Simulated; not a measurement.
# As₂H₃ (doublet): r2SCAN, PBE0 over a scan of the distance As1–As2, cc-pVDZ

Aim: run As₂H₃ (doublet) with these functionals over a scan of the distance As1–As2, and hold them against the top wave-function level at the same points.

Method: cc-pVDZ, all electrons in the functionals; program: unnamed code, Gaussian basis.

The runs, in order: r2SCAN, PBE0, at 1.913 Å; 2.191 Å; 2.421 Å; 2.696 Å; 2.966 Å; 3.394 Å; 3.956 Å; 4.395 Å; 5.447 Å; 6.488 Å; 8.384 Å.

34 further runs of the same task are left out: 5 for a known fault of the program, 22 that didn't finish, 7 set aside as unsound or not needed.

### 1 The system

The geometry derives from a PBE0/def2-TZVP stationary point (not a proven minimum). One bond is set to the value named and the two fragments are kept rigid. No spin-orbit coupling is included. The filled d shell of As may be among the frozen orbitals whatever the setting's name suggests; the logs give the count.

5 atoms, charge 0, spin multiplicity 2.

Atoms are counted from 1 here; the program's logs count them from 0.

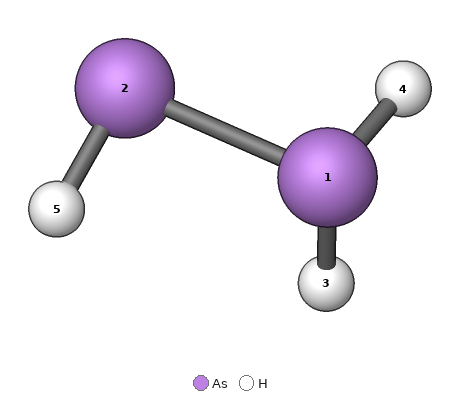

The structure; arsenic purple, hydrogen white; atoms are numbered from 1 in the order of the file.

No dispersion term is added.

The geometry shown and the zero of energy belong to the point 2.421 Å. The yardstick, UCCSDT(Q), and other wave-function levels (R restricted, U unrestricted, valence and pair active spaces) come from earlier runs.

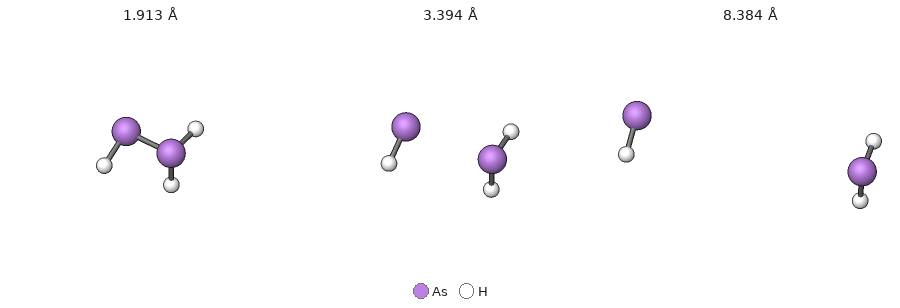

Three points of the scan; sticks are drawn by distance.

### 2 r2SCAN, 1.913 Å

in.yaml reads:

```yaml
crystal:
  periodic: [false, false, false]
  atoms:
    - {symbol: As, position_ang: [0.038104, 0.021288, 0.947857]}
    - {symbol: As, position_ang: [-0.013654, -0.032889, -0.963675]}
    - {symbol: H, position_ang: [-1.302369, 0.728981, 1.101462]}
    - {symbol: H, position_ang: [-0.585780, -1.358509, 1.100889]}
    - {symbol: H, position_ang: [0.070807, 1.491864, -1.026578]}
basis:
  gaussian: {orbitals: cc-pVDZ}
magnetization: {spin_polarized: true, initial_magnetization: 1}
hamiltonian: {xc: {name: r2SCAN}}
output: {forces: true}
```

On the command line:

```sh
dft run in.yaml --threads 1 --pin off --events-out ev --progress --plain --max-ram 2393MiB
```

What it wrote, shortened:

```text
Functional definition: r2SCAN
  name "r2SCAN"
  cite "Furness, Kaplan, Ning, Perdew & Sun, J. Phys. Chem. Lett. 11, 8208 (2020) doi:10.1021/acs.jpclett.0c02405"
  cite "Furness, Kaplan, Ning, Perdew & Sun, J. Phys. Chem. Lett. 11, 9248 (2020) doi:10.1021/acs.jpclett.0c03077"
  parent r2scan
[...]
787 factors; integrals over basis functions are off by at most 1.1e-3 eV
[...]
mean field -121725.99685944 eV, -4473.3478757404 hartree, gradient 3.6e-5 eV, S^2 0.756341; 0 other end points of the search recorded, 0 dependent functions left out
[...]
reference -121725.99686782 eV, -4473.3478760483 hartree; 35, 34 occupied and 34, 35 virtual orbitals, 787 factors
Total energy: -121725.99686782 eV, -4473.3478760483 hartree
Atom 0 at     0.038104     0.021288     0.947857 Å, force    -0.100408     0.024256    14.234910 eV/Å
Atom 1 at    -0.013654    -0.032889    -0.963675 Å, force     0.147722    -0.166971   -15.033593 eV/Å
Atom 2 at    -1.302369     0.728981     1.101462 Å, force    -0.198728     0.230435     0.666418 eV/Å
Atom 3 at    -0.585780    -1.358509     1.100889 Å, force     0.087745    -0.193478     0.478693 eV/Å
Atom 4 at     0.070807     1.491864    -1.026578 Å, force     0.063670     0.105758    -0.346429 eV/Å
Dipole moment:    -0.108144     0.051251     0.151878 e Å
```

Run time: 9.5 s. Hardware: 1 thread of Arm Neoverse V1, shared host.

From the report: ⟨S²⟩ of the determinant 0.756 (pure doublet: 0.75).

### 3 r2SCAN, 2.191 Å

in.yaml reads:

```yaml
crystal:
  periodic: [false, false, false]
  atoms:
    - {symbol: As, position_ang: [0.041840, 0.025199, 1.085835]}
    - {symbol: As, position_ang: [-0.017440, -0.036852, -1.103484]}
    - {symbol: H, position_ang: [-1.298633, 0.732892, 1.239440]}
    - {symbol: H, position_ang: [-0.582044, -1.354598, 1.238867]}
    - {symbol: H, position_ang: [0.067021, 1.487901, -1.166387]}
basis:
  gaussian: {orbitals: cc-pVDZ}
magnetization: {spin_polarized: true, initial_magnetization: 1}
hamiltonian: {xc: {name: r2SCAN}}
output: {forces: true}
```

Same command.

What it wrote:

```text
Functional definition: r2SCAN
  name "r2SCAN"
  cite "Furness, Kaplan, Ning, Perdew & Sun, J. Phys. Chem. Lett. 11, 8208 (2020) doi:10.1021/acs.jpclett.0c02405"
  cite "Furness, Kaplan, Ning, Perdew & Sun, J. Phys. Chem. Lett. 11, 9248 (2020) doi:10.1021/acs.jpclett.0c03077"
  parent r2scan
  parameter k0 = 0.174
  parameter k1 = 0.065
  parameter a1 = 4.9479
  exchange = r2scan_x(k0 = k0, k1 = k1, a1 = a1)
  correlation = r2scan_c
788 factors; integrals over basis functions are off by at most 1.2e-3 eV
mean field evaluation 1: about -121728.0805 eV, gradient 6.1e0 eV
mean field evaluation 2: about -121728.3043 eV, gradient 3.6e0 eV
mean field evaluation 4: about -121728.3971 eV, gradient 4.7e-1 eV
mean field evaluation 8: about -121728.3953 eV, gradient 1.6e-2 eV
mean field evaluation 16: about -121728.3953 eV, gradient 3.2e-5 eV
mean field -121728.39529876 eV, -4473.4360167597 hartree, gradient 3.2e-5 eV, S^2 0.755450; 0 other end points of the search recorded, 0 dependent functions left out
the calculation of the forces begins
reference -121728.39530731 eV, -4473.4360170740 hartree; 35, 34 occupied and 34, 35 virtual orbitals, 788 factors
Total energy: -121728.39530731 eV, -4473.4360170740 hartree
Atom 0 at     0.041840     0.025199     1.085835 Å, force    -0.011684    -0.002501     3.452195 eV/Å
Atom 1 at    -0.017440    -0.036852    -1.103484 Å, force     0.058891    -0.083323    -3.715399 eV/Å
Atom 2 at    -1.298633     0.732892     1.239440 Å, force    -0.077796     0.096356     0.212052 eV/Å
Atom 3 at    -0.582044    -1.354598     1.238867 Å, force     0.018251    -0.090348     0.158945 eV/Å
Atom 4 at     0.067021     1.487901    -1.166387 Å, force     0.012338     0.079816    -0.107793 eV/Å
Dipole moment:    -0.107343     0.044016     0.097533 e Å
```

It took 9.5 s on 1 thread of Arm Neoverse V1, shared host.

From the report: ⟨S²⟩ of the determinant 0.755 (pure doublet: 0.75).

### 4 r2SCAN, 2.421 Å

in.yaml reads:

```yaml
crystal:
  periodic: [false, false, false]
  atoms:
    - {symbol: As, position_ang: [0.044935, 0.028439, 1.200164]}
    - {symbol: As, position_ang: [-0.020577, -0.040135, -1.219332]}
    - {symbol: H, position_ang: [-1.295538, 0.736132, 1.353769]}
    - {symbol: H, position_ang: [-0.578949, -1.351358, 1.353196]}
    - {symbol: H, position_ang: [0.063884, 1.484618, -1.282235]}
basis:
  gaussian: {orbitals: cc-pVDZ}
magnetization: {spin_polarized: true, initial_magnetization: 1}
hamiltonian: {xc: {name: r2SCAN}}
```

Launched as before.

What it wrote, shortened:

```text
Functional definition: r2SCAN
  name "r2SCAN"
  cite "Furness, Kaplan, Ning, Perdew & Sun, J. Phys. Chem. Lett. 11, 8208 (2020) doi:10.1021/acs.jpclett.0c02405"
  cite "Furness, Kaplan, Ning, Perdew & Sun, J. Phys. Chem. Lett. 11, 9248 (2020) doi:10.1021/acs.jpclett.0c03077"
  parent r2scan
[...]
788 factors; integrals over basis functions are off by at most 1.3e-3 eV
[...]
mean field -121728.78923074 eV, -4473.4504934930 hartree, gradient 8.9e-5 eV, S^2 0.755676; 0 other end points of the search recorded, 0 dependent functions left out
reference -121728.78923946 eV, -4473.4504938135 hartree; 35, 34 occupied and 34, 35 virtual orbitals, 788 factors
Total energy: -121728.78923946 eV, -4473.4504938135 hartree
```

Run time: 7.5 s. Hardware: 1 thread of Arm Neoverse V1, shared host.

From the report: ⟨S²⟩ of the determinant 0.756 (pure doublet: 0.75).

### 5 r2SCAN, 2.696 Å

in.yaml reads:

```yaml
crystal:
  periodic: [false, false, false]
  atoms:
    - {symbol: As, position_ang: [0.048626, 0.032302, 1.336477]}
    - {symbol: As, position_ang: [-0.024317, -0.044050, -1.357454]}
    - {symbol: H, position_ang: [-1.291847, 0.739995, 1.490082]}
    - {symbol: H, position_ang: [-0.575258, -1.347495, 1.489509]}
    - {symbol: H, position_ang: [0.060144, 1.480703, -1.420357]}
basis:
  gaussian: {orbitals: cc-pVDZ}
magnetization: {spin_polarized: true, initial_magnetization: 1}
hamiltonian: {xc: {name: r2SCAN}}
output: {forces: true}
```

Launched as before.

What it wrote:

```text
Functional definition: r2SCAN
  name "r2SCAN"
  cite "Furness, Kaplan, Ning, Perdew & Sun, J. Phys. Chem. Lett. 11, 8208 (2020) doi:10.1021/acs.jpclett.0c02405"
  cite "Furness, Kaplan, Ning, Perdew & Sun, J. Phys. Chem. Lett. 11, 9248 (2020) doi:10.1021/acs.jpclett.0c03077"
  parent r2scan
  parameter k0 = 0.174
  parameter k1 = 0.065
  parameter a1 = 4.9479
  exchange = r2scan_x(k0 = k0, k1 = k1, a1 = a1)
  correlation = r2scan_c
788 factors; integrals over basis functions are off by at most 1.3e-3 eV
mean field evaluation 1: about -121728.2526 eV, gradient 6.0e0 eV
mean field evaluation 2: about -121728.3368 eV, gradient 4.9e0 eV
mean field evaluation 4: about -121728.5534 eV, gradient 5.8e-1 eV
mean field evaluation 8: about -121728.5531 eV, gradient 2.6e-2 eV
mean field evaluation 16: about -121728.5531 eV, gradient 7.8e-5 eV
mean field -121728.55312332 eV, -4473.4418167053 hartree, gradient 7.8e-5 eV, S^2 0.758513; 0 other end points of the search recorded, 0 dependent functions left out
the calculation of the forces begins
reference -121728.55313227 eV, -4473.4418170342 hartree; 35, 34 occupied and 34, 35 virtual orbitals, 788 factors
Total energy: -121728.55313227 eV, -4473.4418170342 hartree
Atom 0 at     0.048626     0.032302     1.336477 Å, force     0.278408     0.107082    -1.358892 eV/Å
Atom 1 at    -0.024317    -0.044050    -1.357454 Å, force    -0.045443    -0.137149     1.467743 eV/Å
Atom 2 at    -1.291847     0.739995     1.490082 Å, force    -0.133543    -0.002784    -0.088393 eV/Å
Atom 3 at    -0.575258    -1.347495     1.489509 Å, force    -0.106337    -0.081184    -0.087157 eV/Å
Atom 4 at     0.060144     1.480703    -1.420357 Å, force     0.006915     0.114035     0.066699 eV/Å
Dipole moment:    -0.094215     0.037183     0.017999 e Å
```

Run time: 9 s. Hardware: 1 thread of Arm Neoverse V1, shared host.

From the report: ⟨S²⟩ of the determinant 0.759 (pure doublet: 0.75).

From 2.421 Å: +22.8 kJ/mol.

### 6 r2SCAN, 2.966 Å

in.yaml reads:

```yaml
crystal:
  periodic: [false, false, false]
  atoms:
    - {symbol: As, position_ang: [0.052255, 0.036100, 1.470484]}
    - {symbol: As, position_ang: [-0.027993, -0.047898, -1.493240]}
    - {symbol: H, position_ang: [-1.288218, 0.743793, 1.624089]}
    - {symbol: H, position_ang: [-0.571629, -1.343697, 1.623516]}
    - {symbol: H, position_ang: [0.056468, 1.476855, -1.556143]}
basis:
  gaussian: {orbitals: cc-pVDZ}
magnetization: {spin_polarized: true, initial_magnetization: 1}
hamiltonian: {xc: {name: r2SCAN}}
```

Same command.

What it wrote, shortened:

```text
Functional definition: r2SCAN
  name "r2SCAN"
  cite "Furness, Kaplan, Ning, Perdew & Sun, J. Phys. Chem. Lett. 11, 8208 (2020) doi:10.1021/acs.jpclett.0c02405"
  cite "Furness, Kaplan, Ning, Perdew & Sun, J. Phys. Chem. Lett. 11, 9248 (2020) doi:10.1021/acs.jpclett.0c03077"
  parent r2scan
[...]
788 factors; integrals over basis functions are off by at most 1.3e-3 eV
[...]
mean field -121728.06989419 eV, -4473.4240583621 hartree, gradient 2.4e-5 eV, S^2 0.774123; 2 other end points of the search recorded, 0 dependent functions left out
reference -121728.06990340 eV, -4473.4240587008 hartree; 35, 34 occupied and 34, 35 virtual orbitals, 788 factors
Total energy: -121728.06990340 eV, -4473.4240587008 hartree
```

Run time: 9.5 s. Hardware: 1 thread of Arm Neoverse V1, shared host.

From the report: ⟨S²⟩ of the determinant 0.774 (pure doublet: 0.75).

From 2.421 Å: +69.4 kJ/mol.

### 7 r2SCAN, 3.394 Å

in.yaml reads:

```yaml
crystal:
  periodic: [false, false, false]
  atoms:
    - {symbol: As, position_ang: [0.058006, 0.042121, 1.682910]}
    - {symbol: As, position_ang: [-0.033821, -0.053999, -1.708486]}
    - {symbol: H, position_ang: [-1.282467, 0.749814, 1.836515]}
    - {symbol: H, position_ang: [-0.565878, -1.337676, 1.835942]}
    - {symbol: H, position_ang: [0.050640, 1.470754, -1.771389]}
basis:
  gaussian: {orbitals: cc-pVDZ}
magnetization: {spin_polarized: true, initial_magnetization: 1}
hamiltonian: {xc: {name: r2SCAN}}
output: {forces: true}
```

Same command.

What it wrote:

```text
Functional definition: r2SCAN
  name "r2SCAN"
  cite "Furness, Kaplan, Ning, Perdew & Sun, J. Phys. Chem. Lett. 11, 8208 (2020) doi:10.1021/acs.jpclett.0c02405"
  cite "Furness, Kaplan, Ning, Perdew & Sun, J. Phys. Chem. Lett. 11, 9248 (2020) doi:10.1021/acs.jpclett.0c03077"
  parent r2scan
  parameter k0 = 0.174
  parameter k1 = 0.065
  parameter a1 = 4.9479
  exchange = r2scan_x(k0 = k0, k1 = k1, a1 = a1)
  correlation = r2scan_c
790 factors; integrals over basis functions are off by at most 1.3e-3 eV
mean field evaluation 1: about -121726.7757 eV, gradient 7.2e0 eV
mean field evaluation 2: about -121724.1368 eV, gradient 1.6e1 eV
mean field evaluation 4: about -121727.2642 eV, gradient 8.9e-1 eV
mean field evaluation 8: about -121727.3268 eV, gradient 3.1e-1 eV
mean field evaluation 16: about -121727.3420 eV, gradient 1.2e-2 eV
mean field evaluation 32: about -121727.1698 eV, gradient 2.3e0 eV
mean field -121727.34203762 eV, -4473.3973101268 hartree, gradient 1.9e-5 eV, S^2 1.105994; 2 other end points of the search recorded, 0 dependent functions left out
the calculation of the forces begins
reference -121727.34204738 eV, -4473.3973104852 hartree; 35, 34 occupied and 34, 35 virtual orbitals, 790 factors
Total energy: -121727.34204738 eV, -4473.3973104852 hartree
Atom 0 at     0.058006     0.042121     1.682910 Å, force     0.376896     0.150384    -1.132026 eV/Å
Atom 1 at    -0.033821    -0.053999    -1.708486 Å, force    -0.037258    -0.149042     1.215178 eV/Å
Atom 2 at    -1.282467     0.749814     1.836515 Å, force    -0.181300    -0.039377    -0.075023 eV/Å
Atom 3 at    -0.565878    -1.337676     1.835942 Å, force    -0.169115    -0.093798    -0.075195 eV/Å
Atom 4 at     0.050640     1.470754    -1.771389 Å, force     0.010777     0.131832     0.067066 eV/Å
Dipole moment:    -0.088153     0.038125     0.002624 e Å
```

Run time: 12 s. Hardware: 1 thread of Arm Neoverse V1, shared host.

From the report: ⟨S²⟩ of the determinant 1.106 (pure doublet: 0.75).

From 2.421 Å: +139.6 kJ/mol.

### 8 r2SCAN, 3.956 Å

in.yaml reads:

```yaml
crystal:
  periodic: [false, false, false]
  atoms:
    - {symbol: As, position_ang: [0.065559, 0.050027, 1.961843]}
    - {symbol: As, position_ang: [-0.041474, -0.062009, -1.991121]}
    - {symbol: H, position_ang: [-1.274914, 0.757720, 2.115448]}
    - {symbol: H, position_ang: [-0.558325, -1.329770, 2.114875]}
    - {symbol: H, position_ang: [0.042987, 1.462744, -2.054024]}
basis:
  gaussian: {orbitals: cc-pVDZ}
magnetization: {spin_polarized: true, initial_magnetization: 1}
hamiltonian: {xc: {name: r2SCAN}}
```

Same command.

What it wrote, shortened:

```text
Functional definition: r2SCAN
  name "r2SCAN"
  cite "Furness, Kaplan, Ning, Perdew & Sun, J. Phys. Chem. Lett. 11, 8208 (2020) doi:10.1021/acs.jpclett.0c02405"
  cite "Furness, Kaplan, Ning, Perdew & Sun, J. Phys. Chem. Lett. 11, 9248 (2020) doi:10.1021/acs.jpclett.0c03077"
  parent r2scan
[...]
791 factors; integrals over basis functions are off by at most 1.3e-3 eV
[...]
mean field -121726.90579070 eV, -4473.3812783480 hartree, gradient 2.0e-5 eV, S^2 1.573814; 4 other end points of the search recorded, 0 dependent functions left out
reference -121726.90580109 eV, -4473.3812787298 hartree; 35, 34 occupied and 34, 35 virtual orbitals, 791 factors
Total energy: -121726.90580109 eV, -4473.3812787298 hartree
```

It took 23 s on 1 thread of Arm Neoverse V1, shared host.

From the report: ⟨S²⟩ of the determinant 1.574 (pure doublet: 0.75). The determinant is far from a pure spin state, so its energy mixes those of several spin states (harmless only where they are near-degenerate, as at dissociation).

From 2.421 Å: +181.7 kJ/mol.

### 9 r2SCAN, 4.395 Å

in.yaml reads:

```yaml
crystal:
  periodic: [false, false, false]
  atoms:
    - {symbol: As, position_ang: [0.423544, -0.120742, 1.707904]}
    - {symbol: As, position_ang: [0.304633, -0.245211, -2.683723]}
    - {symbol: H, position_ang: [-0.916929, 0.586951, 1.861509]}
    - {symbol: H, position_ang: [-0.200340, -1.500539, 1.860936]}
    - {symbol: H, position_ang: [0.389094, 1.279542, -2.746626]}
basis:
  gaussian: {orbitals: cc-pVDZ}
magnetization: {spin_polarized: true, initial_magnetization: 1}
hamiltonian: {xc: {name: r2SCAN}}
output: {forces: true}
```

Same command.

What it wrote:

```text
Functional definition: r2SCAN
  name "r2SCAN"
  cite "Furness, Kaplan, Ning, Perdew & Sun, J. Phys. Chem. Lett. 11, 8208 (2020) doi:10.1021/acs.jpclett.0c02405"
  cite "Furness, Kaplan, Ning, Perdew & Sun, J. Phys. Chem. Lett. 11, 9248 (2020) doi:10.1021/acs.jpclett.0c03077"
  parent r2scan
  parameter k0 = 0.174
  parameter k1 = 0.065
  parameter a1 = 4.9479
  exchange = r2scan_x(k0 = k0, k1 = k1, a1 = a1)
  correlation = r2scan_c
791 factors; integrals over basis functions are off by at most 1.3e-3 eV
mean field evaluation 1: about -121723.9375 eV, gradient 1.3e1 eV
mean field evaluation 2: about -121692.8505 eV, gradient 4.0e1 eV
mean field evaluation 4: about -121725.6191 eV, gradient 6.4e0 eV
mean field evaluation 8: about -121726.7831 eV, gradient 5.7e-1 eV
mean field evaluation 16: about -121726.7850 eV, gradient 1.0e-3 eV
mean field evaluation 32: about -121726.7850 eV, gradient 3.2e-3 eV
mean field evaluation 64: about -121726.4432 eV, gradient 6.3e-8 eV
mean field -121726.78502399 eV, -4473.3768402533 hartree, gradient 2.1e-5 eV, S^2 1.695995; 4 other end points of the search recorded, 0 dependent functions left out
the calculation of the forces begins
reference -121726.78503481 eV, -4473.3768406508 hartree; 35, 34 occupied and 34, 35 virtual orbitals, 791 factors
Total energy: -121726.78503481 eV, -4473.3768406508 hartree
Atom 0 at     0.423544    -0.120742     1.707904 Å, force     0.348203     0.138559    -0.199301 eV/Å
Atom 1 at     0.304633    -0.245211    -2.683723 Å, force    -0.010690    -0.134100     0.166048 eV/Å
Atom 2 at    -0.916929     0.586951     1.861509 Å, force    -0.173329    -0.046427     0.012892 eV/Å
Atom 3 at    -0.200340    -1.500539     1.860936 Å, force    -0.173082    -0.090272     0.013691 eV/Å
Atom 4 at     0.389094     1.279542    -2.746626 Å, force     0.008898     0.132240     0.006670 eV/Å
Dipole moment:    -0.087936     0.038481     0.008700 e Å
```

Run time: 28 s. Hardware: 1 thread of Arm Neoverse V1, shared host.

From the report: ⟨S²⟩ of the determinant 1.696 (pure doublet: 0.75). The determinant is far from a pure spin state, so its energy mixes those of several spin states (harmless only where they are near-degenerate, as at dissociation).

From 2.421 Å: +193.4 kJ/mol.

### 10 r2SCAN, 5.447 Å

in.yaml reads:

```yaml
crystal:
  periodic: [false, false, false]
  atoms:
    - {symbol: As, position_ang: [0.434929, -0.108825, 2.128381]}
    - {symbol: As, position_ang: [0.287555, -0.263087, -3.314439]}
    - {symbol: H, position_ang: [-0.905544, 0.598868, 2.281986]}
    - {symbol: H, position_ang: [-0.188955, -1.488622, 2.281413]}
    - {symbol: H, position_ang: [0.372016, 1.261666, -3.377342]}
basis:
  gaussian: {orbitals: cc-pVDZ}
magnetization: {spin_polarized: true, initial_magnetization: 1}
hamiltonian: {xc: {name: r2SCAN}}
```

The command is unchanged.

What it wrote, shortened:

```text
Functional definition: r2SCAN
  name "r2SCAN"
  cite "Furness, Kaplan, Ning, Perdew & Sun, J. Phys. Chem. Lett. 11, 8208 (2020) doi:10.1021/acs.jpclett.0c02405"
  cite "Furness, Kaplan, Ning, Perdew & Sun, J. Phys. Chem. Lett. 11, 9248 (2020) doi:10.1021/acs.jpclett.0c03077"
  parent r2scan
[...]
789 factors; integrals over basis functions are off by at most 1.3e-3 eV
[...]
mean field -121726.70890570 eV, -4473.3740429577 hartree, gradient 6.2e-5 eV, S^2 1.758433; 4 other end points of the search recorded, 0 dependent functions left out
reference -121726.70891735 eV, -4473.3740433858 hartree; 35, 34 occupied and 34, 35 virtual orbitals, 789 factors
Total energy: -121726.70891735 eV, -4473.3740433858 hartree
```

It took 39 s on 1 thread of Arm Neoverse V1, shared host.

From the report: ⟨S²⟩ of the determinant 1.758 (pure doublet: 0.75). The determinant is far from a pure spin state, so its energy mixes those of several spin states (harmless only where they are near-degenerate, as at dissociation).

From 2.421 Å: +200.7 kJ/mol.

(Continued in part 2 of 3.)
